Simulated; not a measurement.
Single-point calculation, with input and output: MnHg

The run: single-point calculation of MnHg (P4/mmm, 2 atoms in the cell). Method and program: DFT PBEsol, scalar-relativistic, plane waves, PAW, spin-polarised.

The structure derives from an entry of the Crystallography Open Database. It belongs to a series of runs on one base structure; here: ratio of the length along z to the lengths across it x 1.414, volume and fractional coordinates fixed. Figures and captions count atoms from 1; the log counts them from 0 in places.

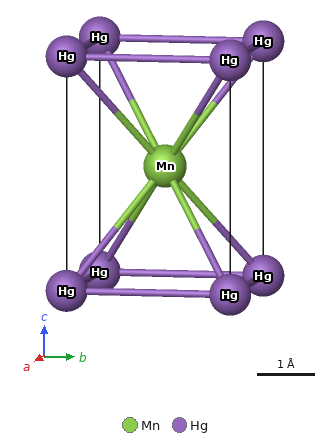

**Figure 1.** The structure as given in the input (ball-and-stick view of the cell of the calculation, seen slightly off an axis). An atom can appear more than once, as a periodic image.

Input file
```yaml
crystal:
  lattice:
    - [2.9534779277, 0.0, 0.0]
    - [0.0, 2.9534779277, 0.0]
    - [0.0, 0.0, 4.1762177898]
  atoms:
    - { symbol: Mn, position: [0.5, 0.5, 0.5], spin: 4.23 }
    - { symbol: Hg, position: [0.0, 0.0, 0.0] }
basis:
  ecutwfc: 420
kpoints:
  mp_grid: { grid: [16, 16, 16] }
hamiltonian:
  xc: pbesol
scf:
  occupations: { method: gaussian, width: 0.15 }
output:
  forces: true
  stress: true
  eigenvalues: true
  populations: true
  write_density: true
  write_potential: true
  elf: true
  volumetric_format: npy
magnetization:
  spin_polarized: true
```

Hardware: 1 thread of Arm Neoverse V1, 24 GiB of memory available, shared host.

Launched with:
```bash
dft run input.yaml --threads 1 --pin off --max-ram 2560MiB --backend cpu --events-out ev --progress --plain --runs-dir out
```

Log
```
Engine: dft, aarch64-unknown-linux-gnu
Pseudopotentials: kind: paw
Pseudopotential: Mn, paw, valence charge 15, recommended cutoff 420 eV (normal), Mn.paw
Pseudopotential: Hg, paw, valence charge 20, recommended cutoff 420 eV (normal), Hg.paw
Functional definition: PBEsol
  exchange = pbesol_x
  correlation = pbesol_c
Crystal: 2 atoms, lattice volume = 36.429 Å³
Basis set: ecut = 420 eV, 681 PW (Γ), exchange–correlation on 40×40×60 points (8 copies of the dense FFT grid, shifted against one another)
Bands: 24, of which v1, the nominal top of the filled ones, is band 18 counted from 1 (17 counted from 0)
Symmetry: 16 space group operations
Space group: P4/mmm (ITA 123), of the structure as read, at distance tolerance 3.3e-5 Å
Magnetic group: BNS 123.339 (UNI 999), of the structure as read, at distance tolerance 3.3e-5 Å
k-points: 405 of 4096
Non-local potential: Mn, projectors of the file, l = 0: 3, l = 1: 2, l = 2: 3, l = 3: 1
Non-local potential: Hg, projectors of the file, l = 0: 3, l = 1: 2, l = 2: 2, l = 3: 1
PAW form: soft (Blöchl's): semilocal exchange-correlation on the pseudo side does not see the compensation charge
PAW frozen core: Mn, regenerated for the run's functional, and the local potential with it (the file was generated under x = pbe(κ = 0.804, μ = 0.2195149727645171), c = pbe(β = 0.06672455060314922))
PAW frozen core: Hg, regenerated for the run's functional, and the local potential with it (the file was generated under x = pbe(κ = 0.804, μ = 0.2195149727645171), c = pbe(β = 0.06672455060314922))
PAW one-centre angular grid: Mn, 590 points (default); XC on 64 Gauss nodes
PAW one-centre angular grid: Hg, 590 points (default); XC on 64 Gauss nodes
Initial density: superposition of atomic densities (chi_scale 0.1, normalization cell)
Starting moments: Σ|m| = 4.23 μB on 1 of 2 sites
Initial wavefunctions: pseudopotential atomic-orbital guess
Functional: x = pbesol(κ = 0.804, μ = 0.12345679012345678), c = pbesol(β = 0.046)
SCF iter   1: F=—  HF=-17535.879390 eV  |F-HF|=—  |Δ(HF+E_count)|=         —  Δρ=3.76e-2 (↑2.69e-2 ↓3.76e-2)  dr2=2.40e0  dr2_m=4.03e-2  M=3.820 μB ∫|m|=3.989 μB  β_m=0.30  ethr=3.10e-3  ⟨swp⟩=4.3  Hψ=69200  notcnv=0
Mixer restart at iter 1: flushing history
preconditioner: auto → Kerker (q_TF=auto, 2.710 Å⁻¹)  [metal: Δε(μ)=0.002 eV  Ē_g=9.795 eV  σ=0.150 eV  W_gap=0.01  n_scr=14 (ndim 8)  ℏωp=26.8 eV  f_vac=0.000  D(μ)=2.13/eV (n_scr^D=20)]
spin=Collinear: Kerker preconditioning applied to the charge; magnetization (m = ρ↑ − ρ↓) channel mixes plain (no charge-response kernel on spin).
SCF iter   2: F=—  HF=-17535.986914 eV  |F-HF|=—  |Δ(HF+E_count)|=   1.08e-1  Δρ=2.69e-2 (↑1.75e-2 ↓2.69e-2)  dr2=1.27e0  dr2_m=3.17e-2  M=3.783 μB ∫|m|=3.970 μB  β_m=0.61  ethr=3.10e-3  ⟨swp⟩=2.0  Hψ=29688  notcnv=0  defer=1176
SCF iter   3: F=—  HF=-17536.017005 eV  |F-HF|=—  |Δ(HF+E_count)|=   3.01e-2  Δρ=7.66e-3 (↑6.10e-3 ↓7.66e-3)  dr2=1.63e-1  dr2_m=7.86e-4  M=3.702 μB ∫|m|=3.944 μB  β_m=0.73  ethr=3.10e-3  ⟨swp⟩=2.2  Hψ=31037  notcnv=0  defer=1187
SCF iter   4: F=—  HF=-17535.971252 eV  |F-HF|=—  |Δ(HF+E_count)|=   4.58e-2  Δρ=8.25e-3 (↑8.25e-3 ↓5.65e-3)  dr2=4.03e-2  dr2_m=9.96e-4  M=3.694 μB ∫|m|=3.951 μB  β_m=0.66  ethr=4.65e-4  ⟨swp⟩=2.1  Hψ=30901  notcnv=0  defer=1176
SCF iter   5: F=—  HF=-17535.978188 eV  |F-HF|=—  |Δ(HF+E_count)|=   6.94e-3  Δρ=4.60e-3 (↑1.64e-3 ↓4.60e-3)  dr2=4.41e-3  dr2_m=2.65e-3  M=3.738 μB ∫|m|=3.992 μB  β_m=0.83  ethr=1.15e-4  ⟨swp⟩=2.0  Hψ=33843  notcnv=0  defer=1173
SCF iter   6: F=—  HF=-17535.984564 eV  |F-HF|=—  |Δ(HF+E_count)|=   6.38e-3  Δρ=2.08e-3 (↑2.08e-3 ↓1.04e-3)  dr2=2.88e-3  dr2_m=3.13e-4  M=3.779 μB ∫|m|=4.029 μB  β_m=0.91  ethr=1.26e-5  ⟨swp⟩=2.0  Hψ=34620  notcnv=0  defer=1170
SCF iter   7: F=—  HF=-17535.984435 eV  |F-HF|=—  |Δ(HF+E_count)|=   1.28e-4  Δρ=8.11e-4 (↑8.11e-4 ↓3.86e-4)  dr2=2.17e-4  dr2_m=6.75e-5  M=3.785 μB ∫|m|=4.037 μB  β_m=0.96  ethr=8.22e-6  ⟨swp⟩=1.3  Hψ=24295  notcnv=0  defer=1161
SCF iter   8: F=—  HF=-17535.984423 eV  |F-HF|=—  |Δ(HF+E_count)|=   1.26e-5  Δρ=9.11e-5 (↑9.11e-5 ↓6.11e-5)  dr2=4.64e-6  dr2_m=7.31e-7  M=3.787 μB ∫|m|=4.039 μB  β_m=0.98  ethr=6.20e-7  ⟨swp⟩=2.3  Hψ=26459  notcnv=0  defer=1155
SCF iter   9: F=—  HF=-17535.984416 eV  |F-HF|=—  |Δ(HF+E_count)|=   6.41e-6  Δρ=2.58e-5 (↑2.58e-5 ↓2.31e-5)  dr2=7.17e-7  dr2_m=1.32e-8  M=3.787 μB ∫|m|=4.039 μB  β_m=0.99  ethr=1.33e-8  ⟨swp⟩=2.0  Hψ=30315  notcnv=0  defer=1155
SCF iter  10: F=—  HF=-17535.984416 eV  |F-HF|=—  |Δ(HF+E_count)|=   4.12e-8  Δρ=4.84e-6 (↑3.56e-6 ↓4.84e-6)  dr2=1.48e-8  dr2_m=2.13e-9  M=3.787 μB ∫|m|=4.039 μB  β_m=0.96  ethr=2.05e-9  ⟨swp⟩=2.6  Hψ=28856  notcnv=0  defer=1155
SCF iter  11: F=-17535.984416 eV  HF=-17535.984416 eV  |F-HF|=7.71e-10  |Δ(HF+E_count)|=  2.91e-10  Δρ=1.14e-6 (↑9.72e-7 ↓1.14e-6)  dr2=1.32e-9  dr2_m=3.74e-11  M=3.787 μB ∫|m|=4.039 μB  ethr=4.24e-11  ⟨swp⟩=8.6  Hψ=116097  notcnv=0
SCF 1 converged in 11 iterations: F = -17535.984416 eV  dr2 = 1.32e-9
  greatest PAW one-centre occupation: 1.003 electrons in one spin orbital (limit 2), on the Mn atom at site 0 (counted from 0), in its partial waves of l = 1
```

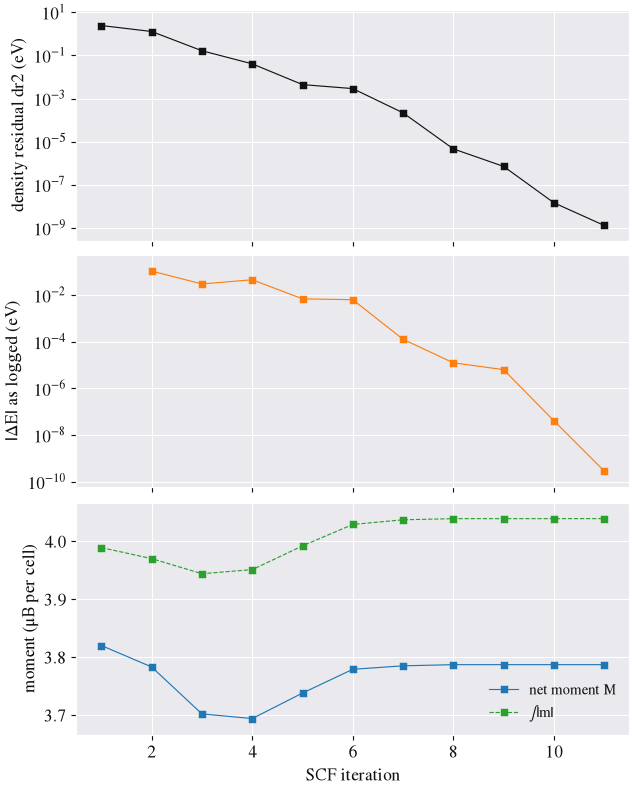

**Figure 2.** Convergence of the self-consistent field: density residual dr2, size of the energy change and magnetic moment against the SCF iteration. The residual falls at every step. The net moment starts and ends at 3.8 μB per cell.

```
SCF converged after 11 iterations
Magnetization: 3.7871 μB (19.3936 up, 15.6064 down)
Absolute magnetization: 4.0434 μB (∫|ρ↑−ρ↓|, with the PAW one-centre terms)
Spin contamination: 0.1407 ħ² per cell (⟨S²⟩ above its minimum at these occupations)
Per-site moments (μB) at R_I (Å): [(3.794054684040174, 1.2182176593301381), (-0.04338806914261034, 1.2182176593301381)]
Free energy (F): -17535.984416 eV
Harris-Foulkes:  -17535.984416 eV  (|F-HF|=7.71e-10)
Internal energy: -17535.963896 eV  (E = F + TS)
E sigma→0 (E₀):  -17535.974156 eV
Entropy (-TS):   -0.020520 eV (-10.260 meV/atom)
Fermi energy:    15.957974 eV
--- Per-component energies (eV) ---
  E_band       = -599.154788
  E_kinetic    = 904.480665
  E_local      = -4266.466974  (includes V_loc(G=0)·N_el)
  E_nonlocal   = 325.501287
  E_hartree    = 1794.623011
  E_xc         = -330.173659
  E_vxc        = -404.627458  (∫ρ·V_xc dr)
  E_paw        = -11074.922183  (= ΣΔE_a)
  E_vpaw       = -747.290081  (= ΣTr[D̂ρ^β])
  E_aug_tail   = 0.000796  (compensation charges beyond the density's cutoff)
  E_ewald      = -4889.505140
  E_core_change = 0.498302  (= ΣΔE_core)
  E_smearing   = -0.020520  (= −TS)
  E_closure    = 0.000000  (closes the sum)
  Σ components = -17535.984416   (vs F -17535.984416, Δ=0.00e0)
--- Forces (eV/Å), atoms counted from 1 ---
  atom   1  Mn     0.00000000    -0.00000000     0.00000000
  atom   2  Hg    -0.00000000    -0.00000000     0.00000000
  max |Σ_I F_I| component: 4.20e-29 eV/Å
--- Stress (GPa, compression-positive) ---
       -4.269847       0.000000       0.000000
        0.000000      -4.269847       0.000000
        0.000000       0.000000      -8.591250
  P = ⅓ Tr σ = -5.7103 GPa (-57.103 kbar)
--- Band table (eV; the first three rows and the last of 810) ---
  k-point 0 ↑: bands = ["-99.5076", "-64.8521", "-47.8676", "-47.8533", "-47.8533", "-33.8071", "-33.6584", "-33.6584", "6.1950", "7.3132", "7.7816", "9.0642", "9.0642", "9.5729", "12.8352", "13.0257", "14.2388", "14.2388", "14.3966", "15.8614", "19.9726", "24.4606", "24.4606", "29.9741"]
  k-point 1 ↑: bands = ["-99.5076", "-64.8521", "-47.8676", "-47.8533", "-47.8533", "-33.8071", "-33.6584", "-33.6584", "6.2241", "7.3154", "7.7988", "9.0661", "9.0661", "9.5735", "12.8298", "12.9982", "14.2259", "14.2259", "14.3953", "15.5836", "20.3332", "24.5260", "24.5260", "29.9695"]
  k-point 2 ↑: bands = ["-99.5076", "-64.8521", "-47.8676", "-47.8533", "-47.8533", "-33.8073", "-33.6584", "-33.6584", "6.3080", "7.3217", "7.8525", "9.0714", "9.0714", "9.5753", "12.8145", "12.9021", "14.1895", "14.1895", "14.3917", "14.9634", "21.2158", "24.7197", "24.7197", "29.8884"]
  k-point 404 ↓: bands = ["-99.4832", "-60.8695", "-47.8866", "-47.8866", "-47.8301", "-29.8500", "-29.8379", "-29.8379", "7.4554", "8.0938", "8.0938", "9.2788", "10.2936", "14.5542", "14.8527", "14.8527", "17.4603", "17.7357", "18.5206", "20.7500", "20.7500", "21.3244", "21.3244", "23.2158"]
--- Löwdin populations: 2 sites ---
  site symbol       q [e]    m [muB]
     0     Mn     14.8453     3.9143
     1     Hg     19.3733     0.0035
  spilling = 0.022326 (of n_electrons = 35.000000)
```

File populations.tsv
```
# site	symbol	l	j	q_up	q_dn
# orbitals = lowdin
# n_electrons = 35.000000
# spilling = 0.022326
0	Mn	0_3S	-	0.999876	0.999887
0	Mn	0_4S	-	0.548357	0.522996
0	Mn	1_3P	-	2.999704	2.999118
0	Mn	2_3D	-	4.831857	0.943465
1	Hg	0_5S	-	0.996924	0.996438
1	Hg	0_6S	-	0.723234	0.752835
1	Hg	1_5P	-	2.999232	2.998751
1	Hg	2_5D	-	4.969029	4.936892
```

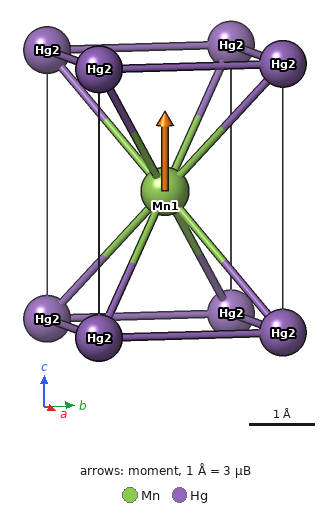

**Figure 3.** Magnetic moments of the sites as orange arrows (ball-and-stick view of the cell of the calculation, seen slightly off an axis; atoms are numbered from 1 in the order of the input); small moments hardly show. The run is collinear, so the axis drawn is arbitrary. Site moments: Mn1 (3.79 μB). They are counted near the atoms and needn't add up to the moment of the cell.

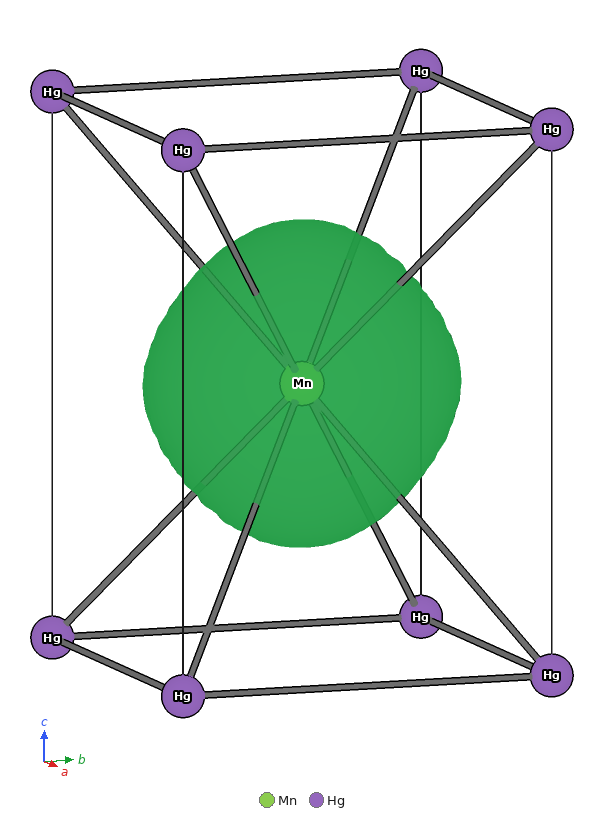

**Figure 4.** Isosurfaces of the magnetisation density (up minus down) at +0.06 (green) and −0.06 e/Å³ (red), seen slightly off an axis. Sticks mark near contacts. The outline is the cell set on symmetry axes. The cell of the calculation (2 atoms) carries 3.8 μB net. Only one sign reaches the isovalue. Core electrons are frozen (PAW), so the fields are smoothed inside the atomic spheres.

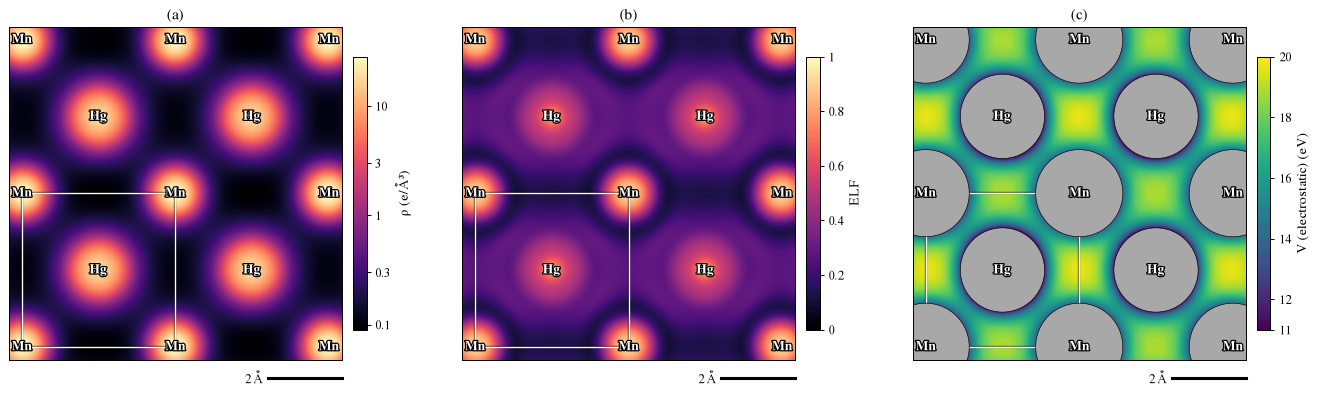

**Figure 5.** (a) valence charge density (pseudo); (b) electron localisation function; (c) electrostatic potential (local pseudopotential plus Hartree) felt by an electron on the (11̄0) plane of the conventional cell. Grey discs, where drawn, cover atomic cores. Atoms in the plane: Mn and Hg. Mn–Hg (2.95 Å): ρ is about 0.22 e/Å³ halfway; the ELF is about 0.30 at the midpoint (no localised pair between them). Away from the nuclei the density in this plane falls to 0.09 e/Å³ at its lowest. The strong features right at Mn and Hg lie inside the PAW spheres (semicore, d or f shells) and say nothing about bonding. Outside the cores the potential energy rises away from the atoms and is highest about 2.1 Å from the nearest atoms; outside the discs it spans about 9 eV, and its zero is arbitrary.

Summary

```tsv
quantity	value
outcome	converged
space group (tolerance 0.01 Å)	P4/mmm (123)
electrons treated	35
free energy	−17535.9844 eV
Fermi energy	15.958 eV
gap on the k-point mesh	none (metallic)
net moment of the cell	3.79 μB
integrated absolute moment	4.04 μB
pressure	−5.71 GPa
largest force (length of the vector)	under 0.001 eV/Å
wall time	56 s
peak memory	0.75 GiB
```

Notes

Spin–orbit coupling is left out, which matters for Hg.
